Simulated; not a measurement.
GeSe2: geometry relaxation (part 1 of 3)

System: GeSe2 (slab, 18 atoms in the cell).
Method: DFT PBE, scalar-relativistic, plane waves, PAW, no spin polarisation.

The structure derives from an entry of the Crystallography Open Database. The input holds or restrains some coordinates. Forces given for the steps count only the free coordinates. It belongs to a series of runs on one base structure; here: clean surface, atoms relaxed.

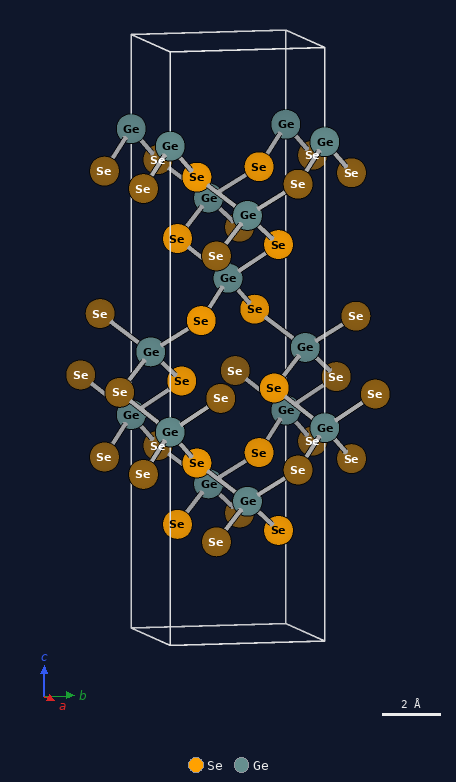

The input geometry (ball-and-stick view of the cell of the calculation, with the vacuum cut short, seen slightly off an axis; neighbours outside the cell are drawn fainter). An atom can appear more than once, as a periodic image. Near neighbours in the periodic cell (some may lie outside the picture): Se has 1 Ge at 2.38 Å; Ge has 4 Se at 2.35 to 2.38 Å; Se has 2 Ge at 2.35 to 2.38 Å; Ge has 2 Se at 2.35 Å.

**The input**
```yaml
crystal:
  lattice:
    - [5.5073, 0.0, 0.0]
    - [0.0, 5.5073, 0.0]
    - [0.0, 0.0, 31.6321250554]
  atoms:
    - { symbol: Se, position: [0.74, 0.7662, 0.2845208782] }
    - { symbol: Se, position: [0.26, 0.2338, 0.2845208782] }
    - { symbol: Ge, position: [0.0, 0.5, 0.3227849885] }
    - { symbol: Se, position: [0.2662, 0.76, 0.3610491088] }
    - { symbol: Se, position: [0.7338, 0.24, 0.3610491088] }
    - { symbol: Ge, position: [0.0, 0.0, 0.4013238192] }
    - { symbol: Se, position: [0.24, 0.2662, 0.4415985295] }
    - { symbol: Se, position: [0.76, 0.7338, 0.4415985295] }
    - { symbol: Ge, position: [0.5, 0.0, 0.4798626398] }
    - { symbol: Se, position: [0.7662, 0.26, 0.5181267602] }
    - { symbol: Se, position: [0.2338, 0.74, 0.5181267602] }
    - { symbol: Ge, position: [0.5, 0.5, 0.5584014705] }
    - { symbol: Se, position: [0.74, 0.7662, 0.5986761808] }
    - { symbol: Se, position: [0.26, 0.2338, 0.5986761808] }
    - { symbol: Ge, position: [0.0, 0.5, 0.6369403011] }
    - { symbol: Se, position: [0.2662, 0.76, 0.6752044115] }
    - { symbol: Se, position: [0.7338, 0.24, 0.6752044115] }
    - { symbol: Ge, position: [0.0, 0.0, 0.7154791218] }
basis:
  ecutwfc: 420.0
  fft_grid_basis: typed
kpoints:
  mp_grid: { grid: [5, 5, 1] }
hamiltonian:
  xc: pbe
  pseudopotentials: { kind: paw }
scf:
  occupations: { method: gaussian, width: 0.05 }
output:
  forces: true
  eigenvalues: true
efield:
  axis: 3
  dipole_correction: true
  ramp_width: 0.04
relax:
  adjacent_minimum: "off"
  f_tol: 0.04
  max_steps: 40
  constraints: [{ sites: [0, 1, 2, 3, 4, 5, 6, 7, 8] }]
```

Run on 4 threads of Arm Neoverse V2, 24 GiB of memory available, shared host.

Launch command:
```bash
dft run input.yaml --threads 4 --pin off --max-ram 8847MiB --backend cpu --events-out ev --progress --plain --runs-dir out
```

**Log**
```
Engine: dft, aarch64-unknown-linux-gnu
Pseudopotentials: kind: paw
Pseudopotential: Se, paw, valence charge 16, recommended cutoff 420 eV (normal), Se.paw
Pseudopotential: Ge, paw, valence charge 14, recommended cutoff 420 eV (normal), Ge.paw
Functional definition: PBE
  parameter kappa = 0.804
  parameter beta = 0.06672455060314922
  exchange = pbe_x(kappa = kappa, mu = beta*pi^2/3)
  correlation = pbe_c(beta = beta)
Crystal: 18 atoms, lattice volume = 959.414 Å³
Basis set: ecut = 420 eV, 18653 PW (Γ), exchange–correlation on 80×80×432 points (8 copies of the dense FFT grid, shifted against one another)
Bands: 166, of which v1, the nominal top of the filled ones, is band 138 counted from 1 (137 counted from 0)
Symmetry: 2 space group operations
Space group: P2 (ITA 3), of the structure as read, at distance tolerance 9.9e-5 Å
k-points: 13 of 25
Non-local potential: Se, projectors of the file, l = 0: 2, l = 1: 2, l = 2: 3, l = 3: 1
Non-local potential: Ge, projectors of the file, l = 0: 2, l = 1: 2, l = 2: 3, l = 3: 1
PAW form: soft (Blöchl's): semilocal exchange-correlation on the pseudo side does not see the compensation charge
PAW one-centre angular grid: Se, 590 points (default); XC on 64 Gauss nodes
PAW one-centre angular grid: Ge, 590 points (default); XC on 64 Gauss nodes
Initial density: superposition of atomic densities (neutral atoms: chi_scale 0, normalization atom), corrected by the library's trained network
Initial wavefunctions: pseudopotential atomic-orbital guess
Functional: x = pbe(κ = 0.804, μ = 0.2195149727645171), c = pbe(β = 0.06672455060314922)
SCF iter   1: F=—  HF=-91399.455551 eV  |F-HF|=—  |Δ(HF+E_count)|=         —  Δρ=2.14e-3  dr2=1.36e-1  ethr=1.77e-3  p=0.243 e·Å  D=4.58e-2 V/Å  ΔV_dip=-1.45 eV  dr2_dipole=4.24e-2  V_vac-E_F(+/−)=4.60/6.05 eV  ⟨swp⟩=6.1  Hψ=7920  notcnv=0  defer=95
efield: sawtooth ramp at fractional position 0.9800 (placed from the atoms, in the widest stretch of the axis that holds none; the zero of the levels goes with the place), width 0.0400; the density the first Hamiltonian is built on has a dipole p = 0.243 e·Å; the dipole correction subtracts the counter field D = 4.58e-2 V/Å, which shifts the + side's vacuum level by -1.45 eV against the − side's; the planar-averaged density in the ramp window peaks in size at 8.6e-6 e/Å³
preconditioner: auto → LDOS  [metal: Δε(μ)=0.046 eV  Ē_g=9.667 eV  σ=0.050 eV  W_gap=0.45  n_scr=158 (ndim 8)  ℏωp=11.7 eV  f_vac=0.507  D(μ)=9.47/eV (n_scr^D=40)  β→1.0]
SCF iter   2: F=—  HF=-91400.226129 eV  |F-HF|=—  |Δ(HF+E_count)|=   7.71e-1  Δρ=1.55e-2  dr2=6.88e1  ethr=4.91e-5  p=0.018 e·Å  D=3.36e-3 V/Å  ΔV_dip=-0.11 eV  dr2_dipole=5.18e1  V_vac-E_F(+/−)=5.70/5.81 eV  ⟨swp⟩=3.0  Hψ=3798  notcnv=0  defer=276
SCF iter   3: F=—  HF=-91399.452142 eV  |F-HF|=—  |Δ(HF+E_count)|=   7.74e-1  Δρ=1.56e-3  dr2=1.84e-1  ethr=4.91e-5  p=0.264 e·Å  D=4.98e-2 V/Å  ΔV_dip=-1.58 eV  dr2_dipole=9.89e-2  V_vac-E_F(+/−)=4.64/6.21 eV  ⟨swp⟩=3.9  Hψ=4369  notcnv=0  defer=275
SCF iter   4: F=—  HF=-91399.450800 eV  |F-HF|=—  |Δ(HF+E_count)|=   1.34e-3  Δρ=7.92e-4  dr2=1.54e-1  ethr=4.91e-5  p=0.276 e·Å  D=5.20e-2 V/Å  ΔV_dip=-1.64 eV  dr2_dipole=1.17e-1  V_vac-E_F(+/−)=4.52/6.16 eV  ⟨swp⟩=2.0  Hψ=2506  notcnv=0  defer=273
SCF iter   5: F=—  HF=-91399.444051 eV  |F-HF|=—  |Δ(HF+E_count)|=   6.75e-3  Δρ=7.15e-4  dr2=1.07e-1  ethr=4.91e-5  p=0.256 e·Å  D=4.82e-2 V/Å  ΔV_dip=-1.53 eV  dr2_dipole=7.35e-2  V_vac-E_F(+/−)=4.64/6.16 eV  ⟨swp⟩=1.9  Hψ=1957  notcnv=0  defer=273
SCF iter   6: F=—  HF=-91399.443916 eV  |F-HF|=—  |Δ(HF+E_count)|=   1.35e-4  Δρ=6.27e-4  dr2=1.00e-1  ethr=3.86e-5  p=0.259 e·Å  D=4.89e-2 V/Å  ΔV_dip=-1.55 eV  dr2_dipole=7.63e-2  V_vac-E_F(+/−)=4.62/6.16 eV  ⟨swp⟩=1.0  Hψ=1879  notcnv=0  defer=273
SCF iter   7: F=—  HF=-91399.441253 eV  |F-HF|=—  |Δ(HF+E_count)|=   2.66e-3  Δρ=5.57e-4  dr2=8.15e-2  ethr=3.63e-5  p=0.251 e·Å  D=4.73e-2 V/Å  ΔV_dip=-1.49 eV  dr2_dipole=5.87e-2  V_vac-E_F(+/−)=4.67/6.16 eV  ⟨swp⟩=1.0  Hψ=1879  notcnv=0  defer=273
SCF iter   8: F=—  HF=-91399.439116 eV  |F-HF|=—  |Δ(HF+E_count)|=   2.14e-3  Δρ=4.95e-4  dr2=6.54e-2  ethr=2.95e-5  p=0.245 e·Å  D=4.62e-2 V/Å  ΔV_dip=-1.46 eV  dr2_dipole=4.72e-2  V_vac-E_F(+/−)=4.70/6.16 eV  ⟨swp⟩=1.0  Hψ=1970  notcnv=0  defer=273
SCF iter   9: F=—  HF=-91399.440358 eV  |F-HF|=—  |Δ(HF+E_count)|=   1.24e-3  Δρ=5.28e-4  dr2=7.46e-2  ethr=2.37e-5  p=0.248 e·Å  D=4.68e-2 V/Å  ΔV_dip=-1.48 eV  dr2_dipole=5.41e-2  V_vac-E_F(+/−)=4.68/6.16 eV  ⟨swp⟩=1.0  Hψ=1879  notcnv=0  defer=273
SCF iter  10: F=—  HF=-91399.438074 eV  |F-HF|=—  |Δ(HF+E_count)|=   2.28e-3  Δρ=4.65e-4  dr2=5.75e-2  ethr=2.37e-5  p=0.241 e·Å  D=4.55e-2 V/Å  ΔV_dip=-1.44 eV  dr2_dipole=4.14e-2  V_vac-E_F(+/−)=4.72/6.16 eV  ⟨swp⟩=1.0  Hψ=1927  notcnv=0  defer=273
SCF iter  11: F=—  HF=-91399.436291 eV  |F-HF|=—  |Δ(HF+E_count)|=   1.78e-3  Δρ=4.21e-4  dr2=4.42e-2  ethr=2.08e-5  p=0.235 e·Å  D=4.42e-2 V/Å  ΔV_dip=-1.40 eV  dr2_dipole=3.09e-2  V_vac-E_F(+/−)=4.76/6.16 eV  ⟨swp⟩=1.0  Hψ=1971  notcnv=0  defer=274
SCF iter  12: F=—  HF=-91399.431214 eV  |F-HF|=—  |Δ(HF+E_count)|=   5.08e-3  Δρ=3.25e-4  dr2=5.06e-3  ethr=1.60e-5  p=0.201 e·Å  D=3.79e-2 V/Å  ΔV_dip=-1.20 eV  dr2_dipole=8.97e-4  V_vac-E_F(+/−)=4.95/6.15 eV  ⟨swp⟩=1.8  Hψ=2215  notcnv=0  defer=274
SCF iter  13: F=—  HF=-91399.430859 eV  |F-HF|=—  |Δ(HF+E_count)|=   3.56e-4  Δρ=2.76e-4  dr2=2.40e-3  ethr=1.83e-6  p=0.195 e·Å  D=3.67e-2 V/Å  ΔV_dip=-1.16 eV  dr2_dipole=9.77e-7  V_vac-E_F(+/−)=4.98/6.14 eV  ⟨swp⟩=1.4  Hψ=2190  notcnv=0  defer=273
SCF iter  14: F=—  HF=-91399.430551 eV  |F-HF|=—  |Δ(HF+E_count)|=   3.07e-4  Δρ=1.29e-4  dr2=6.18e-4  ethr=8.71e-7  p=0.195 e·Å  D=3.69e-2 V/Å  ΔV_dip=-1.17 eV  dr2_dipole=9.34e-6  V_vac-E_F(+/−)=4.98/6.15 eV  ⟨swp⟩=2.0  Hψ=2218  notcnv=0  defer=273
SCF iter  15: F=—  HF=-91399.430483 eV  |F-HF|=—  |Δ(HF+E_count)|=   6.81e-5  Δρ=7.38e-5  dr2=1.97e-4  ethr=2.24e-7  p=0.195 e·Å  D=3.68e-2 V/Å  ΔV_dip=-1.16 eV  dr2_dipole=7.05e-6  V_vac-E_F(+/−)=4.99/6.16 eV  ⟨swp⟩=2.0  Hψ=2045  notcnv=0  defer=273
SCF iter  16: F=-91399.430440 eV  HF=-91399.430460 eV  |F-HF|=1.98e-5  |Δ(HF+E_count)|=   2.32e-5  Δρ=2.92e-5  dr2=2.71e-5  ethr=1.45e-8  p=0.196 e·Å  D=3.69e-2 V/Å  ΔV_dip=-1.17 eV  dr2_dipole=2.15e-6  V_vac-E_F(+/−)=4.99/6.16 eV  ⟨swp⟩=13.3  Hψ=10308  notcnv=0
SCF 1 converged in 16 iterations: F = -91399.430440 eV  dr2 = 2.71e-5
  greatest PAW one-centre occupation: 1.000 electrons in one spin orbital (limit 2), on the Se atom at site 4 (counted from 0), in its partial waves of l = 2
relax step   1: F+E_penalty+E_count = -91399.43044014 eV  Δ(F+E_penalty+E_count) = +0.000e0 eV  max|allowed force component| = 1.629e0 eV/Å  Δτ_max = 0.0000 Å  (16 SCF iters, dr2 threshold 4.00e-5 eV, accepted)
Initial density: handed on by an earlier stage of this run
Initial wavefunctions: those handed on with the density
iter 1 solved again at ethr=5.65e-5 eV; its pass at ethr=3.10e-3 eV (dr2=1.56e-1 eV) is discarded
SCF iter   1: F=—  HF=-91399.687249 eV  |F-HF|=—  |Δ(HF+E_count)|=         —  Δρ=2.99e-3  dr2=1.53e-1  ethr=5.65e-5  p=0.196 e·Å  D=3.69e-2 V/Å  ΔV_dip=-1.17 eV  dr2_dipole=8.05e-3  V_vac-E_F(+/−)=4.99/6.16 eV  ⟨swp⟩=1.2  Hψ=6335  notcnv=0  defer=274
efield: sawtooth ramp at fractional position 0.9800 (handed on by an earlier solve), width 0.0400; the density the first Hamiltonian is built on has a dipole p = 0.196 e·Å; the dipole correction subtracts the counter field D = 3.69e-2 V/Å, which shifts the + side's vacuum level by -1.17 eV against the − side's; the planar-averaged density in the ramp window peaks in size at 1.1e-5 e/Å³
preconditioner: auto → LDOS  [metal: Δε(μ)=0.044 eV  Ē_g=9.621 eV  σ=0.050 eV  W_gap=0.44  n_scr=158 (ndim 8)  ℏωp=11.7 eV  f_vac=0.504  D(μ)=10.23/eV (n_scr^D=40)  β→1.0]
SCF iter   2: F=—  HF=-91399.891636 eV  |F-HF|=—  |Δ(HF+E_count)|=   2.04e-1  Δρ=4.83e-3  dr2=1.52e0  ethr=5.56e-5  p=0.373 e·Å  D=7.04e-2 V/Å  ΔV_dip=-2.23 eV  dr2_dipole=1.59e-1  V_vac-E_F(+/−)=3.93/6.16 eV  ⟨swp⟩=4.4  Hψ=3784  notcnv=0  defer=274  recentre
SCF iter   3: F=—  HF=-91399.667795 eV  |F-HF|=—  |Δ(HF+E_count)|=   2.24e-1  Δρ=1.67e-3  dr2=8.90e-2  ethr=5.56e-5  p=0.198 e·Å  D=3.73e-2 V/Å  ΔV_dip=-1.18 eV  dr2_dipole=1.07e-2  V_vac-E_F(+/−)=4.98/6.16 eV  ⟨swp⟩=3.0  Hψ=3575  notcnv=0  defer=274
SCF iter   4: F=—  HF=-91399.654754 eV  |F-HF|=—  |Δ(HF+E_count)|=   1.30e-2  Δρ=5.24e-4  dr2=5.97e-3  ethr=3.22e-5  p=0.241 e·Å  D=4.55e-2 V/Å  ΔV_dip=-1.44 eV  dr2_dipole=1.35e-4  V_vac-E_F(+/−)=4.72/6.16 eV  ⟨swp⟩=2.1  Hψ=2686  notcnv=0  defer=274
SCF iter   5: F=—  HF=-91399.654059 eV  |F-HF|=—  |Δ(HF+E_count)|=   6.95e-4  Δρ=1.83e-4  dr2=3.35e-4  ethr=2.16e-6  p=0.238 e·Å  D=4.49e-2 V/Å  ΔV_dip=-1.42 eV  dr2_dipole=5.30e-5  V_vac-E_F(+/−)=4.74/6.16 eV  ⟨swp⟩=2.0  Hψ=2499  notcnv=0  defer=274
SCF iter   6: F=-91399.654028 eV  HF=-91399.654099 eV  |F-HF|=7.09e-5  |Δ(HF+E_count)|=   4.03e-5  Δρ=5.08e-5  dr2=8.16e-5  ethr=3.62e-8  p=0.241 e·Å  D=4.55e-2 V/Å  ΔV_dip=-1.44 eV  dr2_dipole=5.44e-6  V_vac-E_F(+/−)=4.72/6.16 eV  ⟨swp⟩=12.4  Hψ=9469  notcnv=0
SCF 2 converged in 6 iterations: F = -91399.654028 eV  dr2 = 8.16e-5
[... from here on the iterations of each SCF are left out, up to the last one ...]
relax step   2: F+E_penalty+E_count = -91399.65402820 eV  Δ(F+E_penalty+E_count) = -2.236e-1 eV  max|allowed force component| = 2.125e-1 eV/Å  Δτ_max = 0.1984 Å  (6 SCF iters, dr2 threshold 1.00e-4 eV, accepted)
efield: sawtooth ramp at fractional position 0.9800 (handed on by an earlier solve), width 0.0400; the density the first Hamiltonian is built on has a dipole p = 0.241 e·Å; the dipole correction subtracts the counter field D = 4.55e-2 V/Å, which shifts the + side's vacuum level by -1.44 eV against the − side's; the planar-averaged density in the ramp window peaks in size at 6.9e-6 e/Å³
preconditioner: auto → LDOS  [metal: Δε(μ)=0.042 eV  Ē_g=9.558 eV  σ=0.050 eV  W_gap=0.42  n_scr=158 (ndim 8)  ℏωp=11.7 eV  f_vac=0.498  D(μ)=10.13/eV (n_scr^D=40)  β→1.0]
SCF 3 converged in 8 iterations: F = -91399.755564 eV  dr2 = 9.70e-7
relax step   3: F+E_penalty+E_count = -91399.75556403 eV  Δ(F+E_penalty+E_count) = -1.015e-1 eV  max|allowed force component| = 1.310e-1 eV/Å  Δτ_max = 0.1945 Å  (8 SCF iters, dr2 threshold 2.82e-6 eV, accepted)
efield: sawtooth ramp at fractional position 0.9800 (handed on by an earlier solve), width 0.0400; the density the first Hamiltonian is built on has a dipole p = 0.242 e·Å; the dipole correction subtracts the counter field D = 4.57e-2 V/Å, which shifts the + side's vacuum level by -1.45 eV against the − side's; the planar-averaged density in the ramp window peaks in size at 3.2e-6 e/Å³
preconditioner: auto → LDOS  [metal: Δε(μ)=0.038 eV  Ē_g=9.533 eV  σ=0.050 eV  W_gap=0.39  n_scr=158 (ndim 8)  ℏωp=11.7 eV  f_vac=0.492  D(μ)=10.08/eV (n_scr^D=40)  β→1.0]
SCF 4 converged in 13 iterations: F = -91399.810069 eV  dr2 = 2.99e-9
relax step   4: F+E_penalty+E_count = -91399.81006920 eV  Δ(F+E_penalty+E_count) = -5.451e-2 eV  max|allowed force component| = 7.134e-2 eV/Å  Δτ_max = 0.2000 Å  (13 SCF iters, accepted)
```

The PBE relaxation behind this (18 atoms in its input) took 6.9 min of wall time on 4 threads of Arm Neoverse V2. The machine was shared, and the program was a development build.
